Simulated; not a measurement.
# SrO (Fm-3m): V_O, q = +1, part 2 of 2

One charge state (+1) of a vacancy in SrO (Fm-3m), run in a cell of 36 host atoms with 1 O taken out.

Plane-wave PAW DFT, r2SCAN; relaxation and single points of a defect supercell at fixed charge in a uniform background.

So far: Starting point; Relaxation, r2SCAN.

### Step 2. Relaxation, r2SCAN (continued)

Level of this step: plane-wave PAW DFT, r2SCAN; relaxation of all atoms of a defect supercell at fixed charge in a uniform background; PAW set soft_1.

Relaxation path:

```csv
step,energy less that of the first step (eV),largest force component (eV/Å)
1,0.0000,1.4313
2,-0.4008,1.0396
3,-0.7509,0.0785
4,-0.7523,0.0028
```

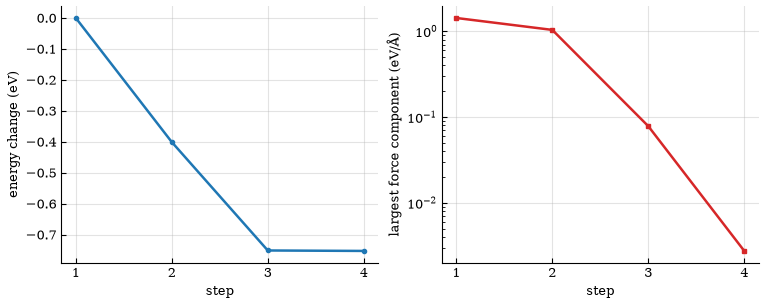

Energy and largest force along the relaxation.

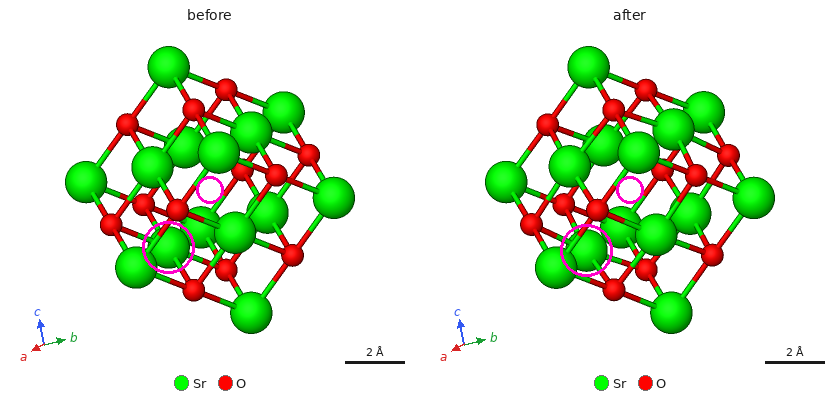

Before and after: the atoms that start within 5 Å of the centre. Sr21, which moves most, is ringed if it is among them. A ring with no atom in it marks the empty centre.

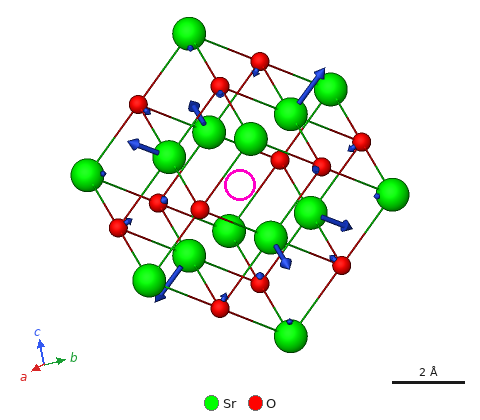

Displacements in the relaxation from the typed sites near the centre, exaggerated, the mean shift taken out; the longest in the cell stands for 0.13 Å. A ring marks the centre wherever it is empty.

The atoms that moved most (Å, from the sites as typed, ahead of the random displacement, the mean shift of all atoms taken out):

```
atom      dx      dy      dz  length
Sr21  -0.127   0.006   0.007   0.127
Sr11   0.127  -0.006  -0.006   0.127
 Sr9   0.004  -0.105   0.006   0.106
Sr23  -0.004   0.105  -0.006   0.106
Sr27  -0.004  -0.006   0.105   0.106
 Sr5   0.003   0.006  -0.105   0.105
 O10   0.022  -0.002  -0.014   0.026
 O18  -0.022   0.013   0.002   0.026
```

Final coordinates:

```xyz
35
Lattice="0.0000 5.1603 5.1603 7.7404 0.0000 7.7404 7.7404 7.7404 0.0000" Properties=species:S:1:pos:R:3 pbc="T T T"
Sr    2.5706    2.5864    2.5986
O    -0.0010    0.0035    0.0084
Sr    5.1655    5.1654    2.5810
O     2.5759    2.5820   -0.0018
Sr    7.7430    7.7544    2.4789
O     5.1810    5.1543    0.0012
Sr    5.1402    2.5912    5.1752
O     2.5577    0.0103    2.5975
Sr    7.7431    5.0625    5.1704
O     5.1813    2.5855    2.5702
Sr   10.4464    7.7418    5.1577
O     7.7397    5.1677    2.5839
Sr    7.7385    2.5937    7.7501
O     5.1628    0.0136    5.1695
Sr   10.3110    5.1827    7.7432
O     7.7396    2.5921    5.1596
Sr   12.8806    7.7597    7.7476
O    10.2979    5.1815    5.1666
Sr    2.5985    5.1646    5.1531
O    -0.0009    2.5714    2.6008
Sr    5.0325    7.7545    5.1707
O     2.5716    5.1732    2.5893
Sr    7.7358   10.4337    5.1584
O     5.1777    7.7508    2.5986
Sr    5.1681    5.1694    7.7298
O     2.5611    2.5730    5.1616
Sr    7.7358    7.7419    7.8496
O     5.1777    5.1824    5.1665
Sr   10.3133   10.3312    7.7473
Sr    7.7407    5.1623   10.3191
O     5.1674    2.5829    7.7388
Sr   10.3387    7.7372   10.3215
O     7.7397    5.1842    7.7277
Sr   12.9085   10.3141   10.3259
O    10.3016    7.7455    7.7295
```

The largest force component ends at 0.0028 eV/Å, within the tolerance of 0.02 eV/Å. The energy fell by 0.75 eV, counted from the randomly displaced start.

The atoms nearest to the centre after the run:

```csv
atom,distance (Å)
Sr9,2.678
Sr5,2.681
Sr27,2.689
Sr23,2.693
Sr11,2.706
Sr21,2.708
O18,3.618
O8,3.621
O28,3.621
O33,3.623
O24,3.624
O10,3.627
O35,3.628
O20,3.628
O6,3.630
O26,3.630
```

### Step 3. Single point on the relaxed structure

Defect states can disperse in a cell of this size, so the energy is taken again at a 2×2×2 shifted mesh, on the relaxed structure. This run also reports how far each state near the gap is spread, and the spin density at the nuclei.

The sampling is now a 2×2×2 shifted mesh.

File qp1_M1.point/input.yaml:

```yaml
crystal:
  checkpoint: "../qp1_M1.relax.run"
  host: checkpoint
total_charge: 1
basis:
  ecutwfc: 500
  xc_grid: 2
hamiltonian:
  xc: r2scan
  pseudopotentials: { kind: paw, paw: { folder: soft_1 } }
kpoints:
  mp_grid: { grid: [2, 2, 2], shift: [0.5, 0.5, 0.5] }
magnetization:
  spin_polarized: true
  initial_magnetization: 1
  spin_locking: { lock_magnetization: hard }
scf:
  occupations: { method: fermi_dirac, width: 0.01 }
  max_iter: 60
output:
  forces: true
  eigenvalues: true
  charged_corrections:
    epsilon: 3.86
    static_epsilon: 21.43
    defect_position: [0.5, 0.333333, 0.666667]
  eigenstates: { localisation: true }
  populations: true
  efg: {}
checkpoint:
  read: "../qp1_M1.relax.run"
  write: "../qp1_M1.point.run"
  compress: false
  write_wavefunctions: false
  write_every: 100000
```

Run with:

```sh
$ dft run input.yaml --threads 4 --pin off --max-ram 7536MiB --backend cpu --events-out ev --progress --plain --runs-dir out
```

Numbers of over 12 decimals in the logs are rounded to 6 here.

Log:

```text
[...]
crystal.checkpoint: the structure is that of <dir>, a `relax` run, at its step 4: its result, under r2scan at a charge of 1 e; 35 atoms read, 0 with a starting moment; crystal.structure_sha256 for this input is
Sr: output.efg is read without spin–orbit coupling, which moves field gradients at and beside such atoms by some per cent and up to a factor of two; PAW files take it under magnetization.noncollinear and magnetization.spin_orbit
[...]
Crystal: 35 atoms, lattice volume = 618.344 Å³
Basis set: ecut = 500 eV, 15681 PW (Γ), exchange–correlation on 108×160×160 points (8 copies of the dense FFT grid, shifted against one another)
Bands: 176, of which v1, the nominal top of the filled ones, is band 141 counted from 1 (140 counted from 0)
Symmetry: 1 space group operations
[...]
k-points: 4 of 8 (time reversal used)
[...]
Stability of the state it starts from, as read at its close in the collinear treatment: not read, because the mixer in use, unlike msr1, does not test its closes by its own steps (another_mixer); its run was given moments
Starting moments: Σ|m| = 1 μB on 35 of 35 sites; this step starts from the density that it was given
[...]
SCF iter   9: F=-73725.184560 eV  HF=-73725.184560 eV  |F-HF|=2.12e-9  |Δ(HF+E_count)|=   3.64e-9  Δρ=3.67e-7 (↑3.67e-7 ↓3.51e-7)  dr2=1.94e-9  dr2_τ=4.18e-11  dr2_m=1.09e-10  M=1.000 μB ∫|m|=1.034 μB  ethr=6.94e-12  ⟨swp⟩=3.5  Hψ=3935  notcnv=0
SCF 1 converged in 9 iterations: F = -73725.184560 eV  dr2 = 1.94e-9
[...]
this state was not tested for a lower state beside it, because the mixer in use, unlike msr1, does not test its closes by its own steps (another_mixer; see scf.mixing.algorithm and scf.lower_state_search)
SCF converged after 9 iterations
Magnetization: 1.0000 μB (141.0000 up, 140.0000 down)
Absolute magnetization: 1.0326 μB (∫|ρ↑−ρ↓|, with the PAW one-centre terms)
[...]
Per-site moments (μB) at R_I (Å): [(-2.8614854741192366e-5, 1.057245), (0.011642, 1.019075), (-0.000156092, 1.061869), [... 32 left out ...]
Free energy (F): -73725.184560 eV
[...]
Internal energy: -73725.184560 eV  (E = F + TS)
E sigma→0 (E₀):  -73725.184560 eV
Fermi energy:    10.067963 (↑ 10.420525, ↓ 9.081597) eV
[...]
--- Forces (eV/Å), atoms counted from 1 ---
  atom   1  Sr     0.00212319    -0.00342824    -0.00362925
  atom   2  O     -0.00012506     0.00304395    -0.00265530
  [... 2 atoms left out ...]
  atom   5  Sr    -0.00053414     0.00786961     0.01498042
  [... 2 atoms left out ...]
  atom   8  O      0.00240664     0.00011747    -0.00876859
  atom   9  Sr    -0.00133258     0.01640973     0.00718141
  [... 1 atom left out ...]
  atom  11  Sr    -0.01013843     0.00306141     0.00397204
  [... 6 atoms left out ...]
  atom  18  O      0.00355748    -0.00914924    -0.00010110
  [... 2 atoms left out ...]
  atom  21  Sr     0.01106453    -0.00412950    -0.00350388
  [... 1 atom left out ...]
  atom  23  Sr     0.00236141    -0.01573939    -0.00856051
  [... 3 atoms left out ...]
  atom  27  Sr     0.00220943    -0.00851672    -0.01587272
  atom  28  O     -0.00144591    -0.00397119    -0.00440365
  [... 4 atoms left out ...]
  atom  33  O     -0.00065220    -0.00577341     0.00669880
  [... 2 atoms left out ...]
  max |Σ_I F_I| component: 3.59e-3 eV/Å
--- PAW observables at the nuclei: V_zz in 10²¹ V/m², potentials from the cell's mean, atoms counted from 1 ---
  [... 8 lines on atoms farther from the defect left out ...]
  atom   5  Sr V_zz =    +7.006191   η = 0.1586   by run symmetry: allowed
            electrostatic potential = -5510.968730 V   contact ρ = 414137.534067 e/Å³   contact ρ_s (e/Å³): all electrons +1.561932, valence +1.494097
  [... 4 lines on atoms farther from the defect left out ...]
  atom   8  O  V_zz =    +0.430483   η = 0.5043   by run symmetry: allowed
[...]
atom   9  Sr V_zz =    +7.011050   η = 0.1573   by run symmetry: allowed
[...]
atom  11  Sr V_zz =    +6.621243   η = 0.0079   by run symmetry: allowed
[...]
atom  18  O  V_zz =    +0.429952   η = 0.4995   by run symmetry: allowed
[...]
atom  21  Sr V_zz =    +6.614450   η = 0.0080   by run symmetry: allowed
[...]
atom  23  Sr V_zz =    +7.015055   η = 0.1544   by run symmetry: allowed
[...]
atom  27  Sr V_zz =    +7.009050   η = 0.1565   by run symmetry: allowed
[...]
atom  28  O  V_zz =    +0.417381   η = 0.5385   by run symmetry: allowed
[...]
atom  33  O  V_zz =    +0.403171   η = 0.6893   by run symmetry: allowed
[...]
--- Charged-cell corrections in eV (Makov–Payne, q = +1.000 e, ε = 3.860 of the electrons, 21.430 with the ions) ---
[...]
E_corr1          = +0.613977  (monopole, q²α_M/2εL)
  F Makov-Payne    = n/a  (the rows are of the electrons' constant alone; dft place-levels tells what screens the charge)
[...]
--- Band table (eV; the first three rows and the last of 8) ---
[...]
[... further k-points left out ...]
--- Löwdin populations: 35 sites ---
  site symbol       q [e]    m [muB]
     0     Sr      8.3341     0.0026
     1      O      7.3678     0.0140
  [... 2 atoms left out ...]
     4     Sr      8.3915     0.0859
  [... 2 atoms left out ...]
     7      O      7.3723     0.0063
     8     Sr      8.3914     0.0858
  [... 1 atom left out ...]
    10     Sr      8.3901     0.0825
  [... 6 atoms left out ...]
    17      O      7.3723     0.0063
  [... 2 atoms left out ...]
    20     Sr      8.3900     0.0824
  [... 1 atom left out ...]
    22     Sr      8.3914     0.0858
  [... 3 atoms left out ...]
    26     Sr      8.3914     0.0858
    27      O      7.3734     0.0063
  [... 4 atoms left out ...]
    32      O      7.3738     0.0066
  [... 2 atoms left out ...]
  spilling = 0.019009 (of n_electrons = 281.000000)
```

Elapsed: 3.7 min, on 4 threads of Arm Neoverse N1, shared host; peak memory 3.2 GiB.

In the SCF lines HF is the Harris–Foulkes energy and dr2 the Hartree energy of the density residual, in eV; the loop may stop once dr2 is under the threshold and the program's other checks hold. Hψ counts applications of the Hamiltonian.

Under r2SCAN at a 2×2×2 shifted mesh the largest force component on this structure is 0.02 eV/Å.

States next to the filling edge at the first k-point, on the run's own zero (eigenstates.tsv). The participation number counts the atoms that a state is spread over, of 35; bands count from 0.

```csv
spin,band,energy (eV),occupation,participation,largest share on,share
down,134,7.141,1.00,13.7,O22,0.11
down,135,7.199,1.00,16.5,O12,0.08
down,136,7.221,1.00,15.0,O31,0.11
down,137,7.242,1.00,12.4,O22,0.12
down,138,7.303,1.00,13.5,O31,0.11
down,139,7.343,1.00,16.2,O12,0.11
down,140,10.818,0.00,9.9,Sr5,0.13
down,141,11.953,0.00,27.5,Sr5,0.06
down,142,12.122,0.00,31.4,Sr11,0.05
down,143,12.188,0.00,30.6,Sr13,0.06
down,144,12.243,0.00,29.6,Sr11,0.05
up,135,7.192,1.00,16.5,O4,0.08
up,136,7.214,1.00,14.6,O31,0.12
up,137,7.237,1.00,12.3,O22,0.12
up,138,7.299,1.00,13.4,O31,0.11
up,139,7.334,1.00,16.1,O12,0.11
up,140,9.260,1.00,8.8,Sr5,0.14
up,141,11.877,0.00,23.4,Sr5,0.08
up,142,12.070,0.00,29.6,Sr11,0.06
up,143,12.132,0.00,28.1,Sr11,0.06
up,144,12.219,0.00,27.3,Sr11,0.06
up,145,12.245,0.00,27.3,Sr21,0.06
```

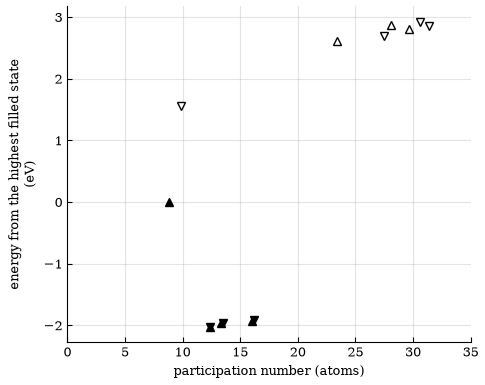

States next to the filling edge at the first k-point: energy against spread. Filled marks are occupied, open marks empty; triangles up and down are the spins.

Under r2SCAN at the first k-point of a 2×2×2 shifted mesh, the highest filled state is spin up, spread over 9 of 35 atoms, and the lowest empty one, 1.56 eV above it, is spin down, spread over 10 of 35 atoms.

Valence electrons by atom (Löwdin), nearest atoms first, with the excess over far atoms of the same element, which can also hold differences between inequivalent host sites (the log counts sites from 0):

```
atom  distance from the centre (Å)  electrons  excess
 Sr9                          2.68      8.391   0.059
 Sr5                          2.68      8.391   0.059
Sr27                          2.69      8.391   0.059
Sr23                          2.69      8.391   0.059
Sr11                          2.71      8.390   0.057
Sr21                          2.71      8.390   0.057
 O18                          3.62      7.372   0.003
  O8                          3.62      7.372   0.003
```

The atoms' spheres hold 0.19 of the 1 μB, none over 0.02 μB.

Contact couplings A = (2/3) μ0 ge μB gN μN ρs / (2S h), for each element's most abundant magnetic isotope:

```csv
atom,isotope,distance from the centre (Å),contact spin density (e/Å³),A (MHz)
Sr5,87Sr,2.68,1.56,-45.0
Sr9,87Sr,2.68,1.56,-45.0
Sr23,87Sr,2.69,1.56,-44.9
Sr27,87Sr,2.69,1.56,-44.9
Sr11,87Sr,2.71,1.43,-41.3
Sr21,87Sr,2.71,1.43,-41.3
O16,17O,5.15,0.0972,-8.7
O2,17O,5.15,0.0971,-8.7
O12,17O,3.64,0.0481,-4.3
O14,17O,5.16,0.0477,-4.3
```

From the caveats of place-levels on the r2SCAN run of this state at a 2×2×2 shifted mesh, each cut to its opening words:

- charge +1 (1 μB): its alignment with the host at atomic sites is doubtful: the mean over the far sites moves by +0.1135 eV from their farther parts to their nearer, more than [...]
- charge +1 (1 μB): its displacements don't fall off away from the defect: farther atoms stand 0.018 Å off the host's places
- charge +1 (1 μB): flagged: stability check not made

### Step 4. Results

| Quantity | Value |
| --- | --- |
| charge | +1 |
| total moment | 1.00 μB, locked in the input |
| energy gained in the first finished relaxation of this state as set up | 0.75 eV, from the randomly displaced start |
| largest displacement from the ideal sites | 0.13 Å |
| atoms nearest to the centre | Sr 2.68, Sr 2.68, Sr 2.69, Sr 2.69, Sr 2.71, Sr 2.71 Å |
| correction by place-levels, image charge and alignment (r2SCAN) | 0.04 eV |
| highest filled state at the first k-point | spin up, spread over 9 of 35 atoms |
| lowest empty state at the first k-point | 1.56 eV above it, spin down, spread over 10 of 35 atoms |
| largest contact hyperfine coupling | -45 MHz (87Sr, Sr5) |

At charge +1 the cell relaxes by 0.75 eV from its start (a figure that depends in part on that start) in its first finished relaxation; after the last one (r2SCAN) atoms stand up to 0.13 Å from the ideal sites; at the first k-point the highest filled state is spread over 9 of 35 atoms and the lowest empty one lies 1.56 eV above it. place-levels (r2SCAN) holds charge +1 at 1 μB, and puts (+2/+1) at 1.50 eV and (+1/0) at 3.23 eV above the valence top, with a gap of 3.80 eV. The energy fell by 0.752 eV from the randomly displaced start; against the sites as typed, Sr21 ends farthest off, by 0.13 Å, once the mean shift is taken out. Against a neutral run at the same places, place-levels reads the difference in charge as narrow (0.76 Å where it is widest against the cell, wide from 1.03 Å); the carrier so read can be that of either run. What this leaves open: the images are only 7.3 Å apart; r2SCAN makes the gap too small and tends to spread out bound carriers.

[Logs are printed without paths, hosts, clocks, repeated set-up lines and the standing remarks that a program may print on its own settings, such as how far it seeks lower states.]

[Hosts, paths, dates, database ids (printed as entryN), source tags and the programs' standing remarks are cut or masked in the printed files.]

[A defect's name tells the site on which it was built; relaxed atoms can leave that site.]

[For some hosts the program warned that the k-mesh of the response run may be too coarse for force constants and the static dielectric constant; such warnings are not shown here.]
